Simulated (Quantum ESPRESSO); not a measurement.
# The crystal structure of LaS₂

LaS₂ (space group P4/nmm, No. 129), a = 4.011 Å and c = 8.221 Å. The picture shows the structure after relaxing cell and atoms with PBE with D3(BJ) dispersion in Quantum ESPRESSO.

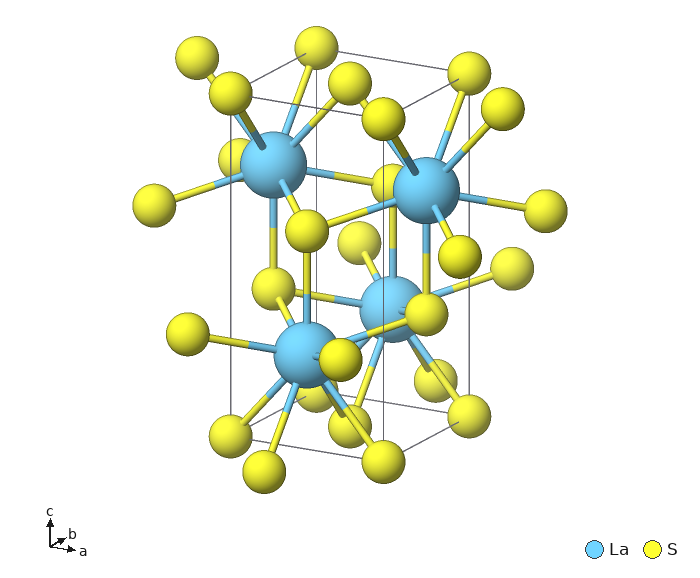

The frame is the conventional cell. Atoms beyond the cell are drawn where they complete the neighbours of those inside.

Each La has nine S neighbours, 2.93–3.02 Å away. Taken together, the bonds run through the whole crystal in three dimensions.

With 2 formula units in a cell of 132.2 Å³ the density is 5.10 g/cm³. The structure is taken as given: this run doesn't tell whether it is the form that the compound takes at room conditions.

Cost of the run (Quantum ESPRESSO's pw.x, cell relaxation, PBE+D3(BJ), LaS2, 6 atoms, k-mesh 6×6×4, cutoff 612.3 eV): 3.9 min of wall time on 4 MPI ranks of Arm Neoverse V2, shared host.

[This study's Quantum ESPRESSO runs used version 7.5.]
